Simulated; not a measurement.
# Run report: C3H5Al, single-point calculation

System: C3H5Al.
Method: RKS PBE-D4/def2-TZVPP.

The geometry comes from this level: PBE0-D4/def2-TZVP.

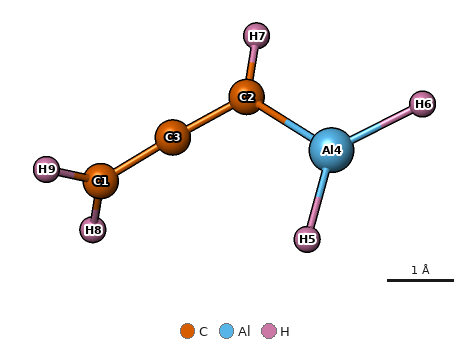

The structure (ball-and-stick view, seen at a tilt; atoms are numbered from 1 in the order of the input). Sticks mark near contacts. Bond lengths as drawn: Al–C 1.93 Å, Al–H 1.58 to 1.59 Å, C–C 1.30 Å and C–H 1.08 to 1.09 Å.

Input
```yaml
crystal:
  periodic: [false, false, false]
  atoms:
    - {symbol: C, position_ang: [-0.307980, -1.361518, 1.255233]}
    - {symbol: C, position_ang: [-0.663465, 0.344368, -0.681418]}
    - {symbol: C, position_ang: [-0.517721, -0.521260, 0.283016]}
    - {symbol: Al, position_ang: [0.837655, 1.501060, -1.071495]}
    - {symbol: H, position_ang: [2.152964, 1.336528, -0.206125]}
    - {symbol: H, position_ang: [0.723209, 2.575838, -2.233552]}
    - {symbol: H, position_ang: [-1.613977, 0.371431, -1.212948]}
    - {symbol: H, position_ang: [0.099246, -2.347829, 1.062998]}
    - {symbol: H, position_ang: [-0.545820, -1.100365, 2.280326]}
basis:
  gaussian: {orbitals: def2-TZVPP}
hamiltonian: {xc: pbe, dispersion: d4}
```

Hardware: 2 threads of Arm Neoverse V1, 23 GiB of memory available, shared host.

Launch command:
```bash
dft run in.yaml --threads 2 --pin off --events-out ev --progress --plain --max-ram 4352MiB
```

The program's output
```
Functional definition: PBE
  name "PBE"
  cite "Perdew, Burke & Ernzerhof, Phys. Rev. Lett. 77, 3865 (1996) doi:10.1103/PhysRevLett.77.3865"
  parent pbe
  parameter kappa = 0.804
  parameter beta = 0.06672455060314922
  exchange = pbe_x(kappa = kappa, mu = beta*pi^2/3)
  correlation = pbe_c(beta = beta)
1104 factors; their error is unknown
mean field evaluation 1: about -9769.1065 eV, gradient 6.7e1 eV
mean field evaluation 2: about -9735.8566 eV, gradient 1.1e2 eV
mean field evaluation 4: about -9779.8051 eV, gradient 1.9e1 eV
mean field evaluation 8: about -9780.6596 eV, gradient 1.2e-1 eV
mean field evaluation 16: about -9780.6410 eV, gradient 1.5e-4 eV
mean field -9780.64100610 eV, -359.4319274178 hartree, gradient 4.8e-5 eV, S^2 0.000000; 0 other end points of the search recorded, 0 dependent functions left out
reference -9780.64105301 eV, -359.4319291415 hartree; 18, 18 occupied and 187, 187 virtual orbitals, 1104 factors
Total energy: -9780.79855035 eV, -359.4377170618 hartree
```

Key numbers

- outcome: converged
- total energy: −9780.7986 eV
- mean-field energy: −9780.6411 eV
- dispersion energy: −0.1575 eV
- SCF solution under orbital rotations: stable
- wall time: 2.2 s (CPU time 4.2 s)
- peak memory: 0.21 GiB
